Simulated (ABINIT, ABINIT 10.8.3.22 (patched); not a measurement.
# A GW run on K2S (Fm-3m) in ABINIT, with inputs changed

What do changed inputs do to GW on K2S (Fm-3m)?

Main program and level: ABINIT 10.8.3.22 (patched build); LDA and many-body steps on it, plane waves.

**1. The structure**

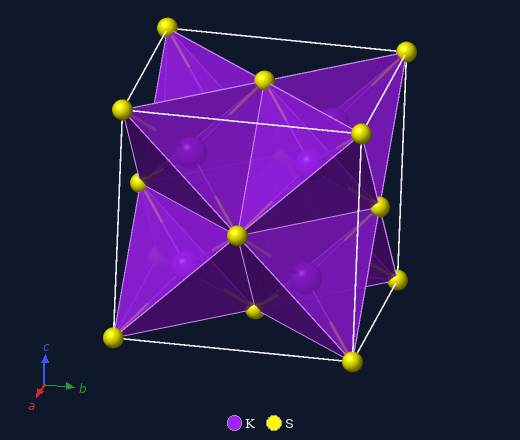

Start, viewed slightly off an axis; potassium purple, sulfur yellow. This picture shows the conventional cell, with its axes. Some periodic images of atoms are drawn too.

The cell and positions come from the Crystallography Open Database and are kept as given unless a step says otherwise.

**2. Screening, 2×2×2 mesh, 88 bands, screening to 122.5 eV**

This step: ABINIT 10.8.3.22 (patched build); RPA screening on LDA, plane waves, norm-conserving pseudopotentials.

The RPA dielectric matrix is built and inverted for each q.

Input file run.abi:

```
acell 3*1.0 Angstrom
rprim 
  -0.000000000000 3.695500000000 3.695500000000
  3.695500000000 -0.000000000000 3.695500000000
  3.695500000000 3.695500000000 -0.000000000000
ntypat 2
znucl 19 16
natom 3
typat 1 1 2
xred 
  0.250000000000 0.250000000000 0.250000000000
  0.750000000000 0.750000000000 0.750000000000
  0.000000000000 0.000000000000 0.000000000000
pp_dirpath "pseudos"
pseudos "K.upf, S.upf"
ecut 32
ngkpt 2 2 2
nshiftk 1
shiftk 0 0 0
kptopt 1
chksymbreak 0
istwfk *1
occopt 1
irdwfk 1
optdriver 3
nband 88
ecuteps 4.5
inclvkb 2
awtr 1
symchi 1
indata_prefix "in"
outdata_prefix "out"
tmpdata_prefix "tmp"
```

The run is started by

```sh
$ abinit run.abi > log
```

What it wrote:

```text
.Version 10.8.3.22 of ABINIT. v10.8.2 released Aug 2026.

 Symmetries : space group Fm -3 m (#225); Bravais cF (face-center cubic)
[... echo of the input left out ...]
== DATASET  1 ==================================================================
-   mpi_nproc: 1, omp_nthreads: -1 (-1 if OMP is not activated)

--- !DatasetInfo
iteration_state: {dtset: 1, }
dimensions: {natom: 3, nkpt: 3, mband: 88, nsppol: 1, nspinor: 1, nspden: 1, mpw: 5961, }
cutoff_energies: {ecut:  32.0, pawecutdg:  -1.0, }
electrons: {nelect:   2.40000000E+01, charge:   0.00000000E+00, occopt:   1.00000000E+00, tsmear:   1.00000000E-02, }

 SCREENING: Calculation of the susceptibility and dielectric matrices

 Based on a program developped by R.W. Godby, V. Olevano, G. Onida, and L. Reining.
 Incorporated in ABINIT by V. Olevano, G.-M. Rignanese, and M. Torrent.
.Using double precision arithmetic ; gwpc =  8

[... cell and pseudopotentials left out ...]
--------------------------------------------------------------------------------

 ==== K-mesh for the wavefunctions ====
 Number of points in the irreducible wedge :     3
[... list of points left out ...]
 Together with 48 symmetry operations and time-reversal symmetry
 yields     8 points in the full Brillouin Zone.

 ==== Q-mesh for the screening function ====
 Number of points in the irreducible wedge :     3
[... list of points left out ...]
 Together with 48 symmetry operations and time-reversal symmetry
 yields     8 points in the full Brillouin Zone.

 setmesh: FFT mesh size selected  =    36x   36x   36
          total number of points  =        46656

 vcoul_init : cutoff-mode = AUXILIARY_FUNCTION
 q-points for optical limit:   1
     1)      0.000010    0.000020    0.000030

- screening: taking advantage of time-reversal symmetry
- Maximum band index for partially occupied states nbvw = 12
- Remaining bands to be divided among processors   nbcw = 76
- Number of bands treated by each node ~76

 Number of electrons calculated from density =   24.0000; Expected =   24.0000
 average of density, n =  0.035234
 r_s =    1.8923
 omega_plasma =   18.1067 [eV]

 calculating chi0 at frequencies [eV] :
  1    0.000000E+00    0.000000E+00
  2    0.000000E+00    1.810665E+01

--------------------------------------------------------------------------------
  q-point number  1        q = ( 0.000000, 0.000000, 0.000000) [r.l.u.]
--------------------------------------------------------------------------------
[... chi0 elements left out ...]
 For q-point:  0.000010 0.000020 0.000030
  dielectric constant =   3.8567
  dielectric constant without local fields =   4.6950

  Average fulfillment of the sum rule on Im[epsilon] for q-point    1 :     59.15  [%]
[... wings left out ...]
  q-point number  2        q = ( 0.500000, 0.000000, 0.000000) [r.l.u.]
--------------------------------------------------------------------------------
[... chi0 elements left out ...]
  Average fulfillment of the sum rule on Im[epsilon] for q-point    2 :     65.67  [%]

 [... 1 further q-points ...]
```

Wall time 14 s (1 MPI rank of Arm Neoverse V2, shared host); peak memory 0.31 GiB.

Numbers from this step:

- ε∞ with local fields, on this mesh, along the program's q direction: 3.857
- the same without local fields: 4.695
- plasma frequency: 18.11 eV
- plane waves in the screening matrix: 331

Local fields lower ε∞ by 18 %. On a Γ-centred mesh this coarse the value itself is usually too large, while a short band sum pulls it down.

**3. Base**

The self-energy is evaluated for the states that the input lists, and the levels follow from it, in one-shot runs by the linearised quasiparticle equation.

This step: G0W0 on LDA, plane waves, norm-conserving pseudopotentials.

Changes to run.abi since step 2:

```diff
@@ -24,8 +24,17 @@
 irdwfk 1
-optdriver 3
+optdriver 4
 nband 88
+gwcalctyp 0
+ecutsigx 32
+symsigma 1
+nkptgw 2
+kptgw 
+  0.5000000000 0.5000000000 0.0000000000
+  0.0000000000 0.0000000000 0.0000000000
+bdgw 
+  11 14
+  10 15
 ecuteps 4.5
-inclvkb 2
-awtr 1
-symchi 1
+irdscr 1
+ppmodel 1
 indata_prefix "in"
```

The run is started by

```sh
$ abinit run.abi > log
```

What it wrote:

```text
.Version 10.8.3.22 of ABINIT. v10.8.2 released Aug 2026.

 Symmetries : space group Fm -3 m (#225); Bravais cF (face-center cubic)
[... echo of the input left out ...]
== DATASET  1 ==================================================================
-   mpi_nproc: 1, omp_nthreads: -1 (-1 if OMP is not activated)

--- !DatasetInfo
iteration_state: {dtset: 1, }
dimensions: {natom: 3, nkpt: 3, mband: 88, nsppol: 1, nspinor: 1, nspden: 1, mpw: 5961, }
cutoff_energies: {ecut:  32.0, pawecutdg:  -1.0, }
electrons: {nelect:   2.40000000E+01, charge:   0.00000000E+00, occopt:   1.00000000E+00, tsmear:   1.00000000E-02, }

 SIGMA: Calculation of the GW corrections

 Based on a program developped by R.W. Godby, V. Olevano, G. Onida, and L. Reining.
 Incorporated in ABINIT by V. Olevano, G.-M. Rignanese, and M. Torrent.
.Using double precision arithmetic ; gwpc =  8

[... cell and pseudopotentials left out ...]
--------------------------------------------------------------------------------

 ==== K-mesh for the wavefunctions ====
 Number of points in the irreducible wedge :     3
[... list of points left out ...]
 Together with 48 symmetry operations and time-reversal symmetry
 yields     8 points in the full Brillouin Zone.

 ==== Q-mesh for screening function ====
 Number of points in the irreducible wedge :     3
[... list of points left out ...]
 Together with 48 symmetry operations and time-reversal symmetry
 yields     8 points in the full Brillouin Zone.

 vcoul_init : cutoff-mode = AUXILIARY_FUNCTION
 q-points for optical limit:   1
     1)      0.000010    0.000020    0.000030
 setmesh: FFT mesh size selected  =    54x   54x   54
          total number of points  =       157464

 Number of electrons calculated from density =   24.0000; Expected =   24.0000
 average of density, n =  0.035234
 r_s =    1.8923
 omega_plasma =   18.1067 [eV]

 === KS Band Gaps ===
  >>>> For spin  1
   Minimum direct gap =   2.3320 [eV], located at k-point      :   0.0000  0.0000  0.0000
   Fundamental gap    =   2.1188 [eV], Top of valence bands at :   0.5000  0.5000  0.0000
                                       Bottom of conduction at :   0.0000  0.0000  0.0000
 SIGMA fundamental parameters:
 PLASMON POLE MODEL  1
 number of plane-waves for SigmaX                 5961
 number of plane-waves for SigmaC and W            331
 number of plane-waves for wavefunctions          5961
 number of bands                                    88
 number of independent spin polarizations            1
 number of spinorial components                      1
 number of k-points in IBZ                           3
 number of q-points in IBZ                           3
 number of symmetry operations                      48
 number of k-points in BZ                            8
 number of q-points in BZ                            8
 number of frequencies for dSigma/dE                 9
 frequency step for dSigma/dE [eV]                0.25
 number of omega for Sigma on real axis              0
 max omega for Sigma on real axis  [eV]           0.00
 zcut for avoiding poles [eV]                     0.10

 EPSILON^-1 parameters (SCR file):
 dimension of the eps^-1 matrix on file            331
 dimension of the eps^-1 matrix used               331
 number of plane-waves for wavefunctions          5961
 number of bands                                    88
 number of q-points in IBZ                           3
 number of frequencies                               2
 number of real frequencies                          1
 number of imag frequencies                          1

 matrix elements of self-energy operator (all in [eV])

 Perturbative Calculation

--- !SelfEnergy_ee
iteration_state: {dtset: 1, }
kpoint     : [   0.500,    0.500,    0.000, ]
spin       : 1
KS_gap     :    3.294
QP_gap     :    4.924
Delta_QP_KS:    1.631
data: !SigmaeeData |
     Band     E0 <VxcDFT>   SigX SigC(E0)      Z dSigC/dE  Sig(E)    E-E0       E
       11   1.407 -12.001 -14.975   1.994   0.779  -0.284 -12.764  -0.763   0.644
       12   1.407 -12.001 -14.975   1.994   0.779  -0.284 -12.764  -0.763   0.644
       13   4.701  -6.412  -2.539  -2.838   0.838  -0.193  -5.545   0.868   5.568
       14   6.467  -8.851  -3.812  -3.063   0.829  -0.206  -7.213   1.638   8.105

--- !SelfEnergy_ee
iteration_state: {dtset: 1, }
kpoint     : [   0.000,    0.000,    0.000, ]
spin       : 1
KS_gap     :    2.332
QP_gap     :    3.954
Delta_QP_KS:    1.622
data: !SigmaeeData |
     Band     E0 <VxcDFT>   SigX SigC(E0)      Z dSigC/dE  Sig(E)    E-E0       E
       10   1.194 -11.601 -14.502   1.976   0.779  -0.283 -12.322  -0.722   0.472
       11   1.194 -11.601 -14.502   1.976   0.779  -0.283 -12.322  -0.722   0.472
       12   1.194 -11.601 -14.502   1.976   0.779  -0.283 -12.322  -0.722   0.472
       13   3.526  -6.862  -2.900  -2.883   0.834  -0.199  -5.962   0.901   4.427
       14   6.681  -9.293  -4.021  -3.028   0.828  -0.207  -7.434   1.859   8.540
       15   6.681  -9.293  -4.021  -3.028   0.828  -0.207  -7.434   1.859   8.540

== END DATASET(S) ==============================================================
================================================================================

 -outvars: echo values of variables after computation  --------
           etotal      0.0000000000E+00
            nband          88
             nkpt           3
          spgroup         225
 [... the other variables as echoed above ...]

 Calculation completed.
```

Wall time 16 s (1 MPI rank); peak memory 0.34 GiB.

This step gave:

```yaml
g0w0_gap_on_the_points_computed: 3.783 eV
starting_gap_on_the_mesh: 2.119 eV
k_of_the_valence_top: 0.5, 0.5, 0
k_of_the_conduction_bottom: 0, 0, 0
z_at_the_valence_top: 0.779
z_at_the_conduction_bottom: 0.834
least_direct_g0w0_gap_on_the_computed_points: 3.955 eV
```

The gap on the mesh goes from 2.12 eV to 3.78 eV, a correction of +1.66 eV.

**4. Coulomb singularity**

Changes to run.abi since step 3:

```diff
@@ -39,2 +39,3 @@
 ppmodel 1
+gw_icutcoul 3
 indata_prefix "in"
```

The run is started by

```sh
$ abinit run.abi > log
```

What it wrote:

```text
.Version 10.8.3.22 of ABINIT. v10.8.2 released Aug 2026.

 Symmetries : space group Fm -3 m (#225); Bravais cF (face-center cubic)
[... echo of the input left out ...]
== DATASET  1 ==================================================================
-   mpi_nproc: 1, omp_nthreads: -1 (-1 if OMP is not activated)

--- !DatasetInfo
iteration_state: {dtset: 1, }
dimensions: {natom: 3, nkpt: 3, mband: 88, nsppol: 1, nspinor: 1, nspden: 1, mpw: 5961, }
cutoff_energies: {ecut:  32.0, pawecutdg:  -1.0, }
electrons: {nelect:   2.40000000E+01, charge:   0.00000000E+00, occopt:   1.00000000E+00, tsmear:   1.00000000E-02, }

 SIGMA: Calculation of the GW corrections

 Based on a program developped by R.W. Godby, V. Olevano, G. Onida, and L. Reining.
 Incorporated in ABINIT by V. Olevano, G.-M. Rignanese, and M. Torrent.
.Using double precision arithmetic ; gwpc =  8

[... cell and pseudopotentials left out ...]
--------------------------------------------------------------------------------

 ==== K-mesh for the wavefunctions ====
 Number of points in the irreducible wedge :     3
[... list of points left out ...]
 Together with 48 symmetry operations and time-reversal symmetry
 yields     8 points in the full Brillouin Zone.

 ==== Q-mesh for screening function ====
 Number of points in the irreducible wedge :     3
[... list of points left out ...]
 Together with 48 symmetry operations and time-reversal symmetry
 yields     8 points in the full Brillouin Zone.

 vcoul_init : cutoff-mode = CRYSTAL
 q-points for optical limit:   1
     1)      0.000010    0.000020    0.000030
 setmesh: FFT mesh size selected  =    54x   54x   54
          total number of points  =       157464

 Number of electrons calculated from density =   24.0000; Expected =   24.0000
[...]
number of omega for Sigma on real axis              0
 max omega for Sigma on real axis  [eV]           0.00
 zcut for avoiding poles [eV]                     0.10

 EPSILON^-1 parameters (SCR file):
 dimension of the eps^-1 matrix on file            331
 dimension of the eps^-1 matrix used               331
 number of plane-waves for wavefunctions          5961
 number of bands                                    88
 number of q-points in IBZ                           3
 number of frequencies                               2
 number of real frequencies                          1
 number of imag frequencies                          1

 matrix elements of self-energy operator (all in [eV])

 Perturbative Calculation

--- !SelfEnergy_ee
iteration_state: {dtset: 1, }
kpoint     : [   0.500,    0.500,    0.000, ]
spin       : 1
KS_gap     :    3.294
QP_gap     :    4.912
Delta_QP_KS:    1.619
data: !SigmaeeData |
     Band     E0 <VxcDFT>   SigX SigC(E0)      Z dSigC/dE  Sig(E)    E-E0       E
       11   1.407 -12.001 -14.892   1.963   0.780  -0.282 -12.725  -0.724   0.683
       12   1.407 -12.001 -14.892   1.963   0.780  -0.282 -12.725  -0.724   0.683
       13   4.701  -6.412  -2.539  -2.808   0.840  -0.191  -5.517   0.895   5.596
[...]
--- !SelfEnergy_ee
iteration_state: {dtset: 1, }
kpoint     : [   0.000,    0.000,    0.000, ]
spin       : 1
KS_gap     :    2.332
QP_gap     :    3.942
Delta_QP_KS:    1.610
data: !SigmaeeData |
     Band     E0 <VxcDFT>   SigX SigC(E0)      Z dSigC/dE  Sig(E)    E-E0       E
[...]
14   6.681  -9.293  -4.021  -2.997   0.830  -0.205  -7.405   1.888   8.569
       15   6.681  -9.293  -4.021  -2.997   0.830  -0.205  -7.405   1.888   8.569

== END DATASET(S) ==============================================================
================================================================================

 -outvars: echo values of variables after computation  --------
           etotal      0.0000000000E+00
            nband          88
             nkpt           3
          spgroup         225
 [... the other variables as echoed above ...]

 Calculation completed.
```

Wall time 16 s (1 MPI rank); peak memory 0.34 GiB.

This step gave:

- G0W0 gap on the points computed: 3.771 eV
- starting gap on the mesh: 2.119 eV
- k of the valence top: 0.5, 0.5, 0
- k of the conduction bottom: 0, 0, 0
- Z at the valence top: 0.78
- Z at the conduction bottom: 0.836
- least direct G0W0 gap on the computed points: 3.942 eV

Against G0W0 in ABINIT (2×2×2 mesh, 88 bands, screening to 122.5 eV, Godby-Needs plasmon pole), the gap moves by −0.012 eV.

**5. Side by side**

Times are wall times on 1 MPI rank of Arm Neoverse V2, shared host, good to a factor of about two. A run's time includes the screening step that it read.

```csv
run,mesh,bands,screening cutoff (eV),DFT gap (eV),gap on the mesh (eV),direct (eV),ε∞ used,time
base,2×2×2,88,122.5,2.119,3.783,3.955,3.86,30 s
Coulomb singularity,2×2×2,88,122.5,2.119,3.771,3.942,3.86,30 s
```

**6. What came out**

```
base                : 3.783 eV
Coulomb singularity : 3.771 eV
known limits        : not at the basis limit; coarse k mesh
```

Coulomb singularity: −0.012 eV against base (keys changed: gw_icutcoul). Bands and cutoff are finite, so the gap is not at the basis limit. The miss can reach some tenths of an eV and take either sign; the mesh is an error of its own. In the G0W0 runs levels were corrected at 2 k points alone, so a gap called «on the mesh» is the least over those, and an edge elsewhere would be missed. The 2×2×2 mesh is coarse for this cell, which bears on the long-range parts of exchange and screening.

[Paths, hosts, dates, memory and timing lines, banners, echoed tables and standing remarks are left out of the program output.]

[Logs are printed without paths, hosts, clocks, repeated set-up lines and the standing remarks that a program may print on its own settings, such as how far it seeks lower states.]

[Runs of the session that timed out or met a known fault of the program may be left out.]

[Hosts, paths, dates, database ids (printed as entryN), source tags and the programs' standing remarks are cut or masked in the printed files.]

[G0W0 gaps are taken among the corrected bands and points alone; a level outside them can change the order at an edge.]

[Where the unnamed code stands beside ABINIT at settings called matched, ABINIT's density can come from a denser mesh and the files from another edition; pairs whose starting gaps differed by over 0.03 eV were left out, so agreement reads better than it is.]
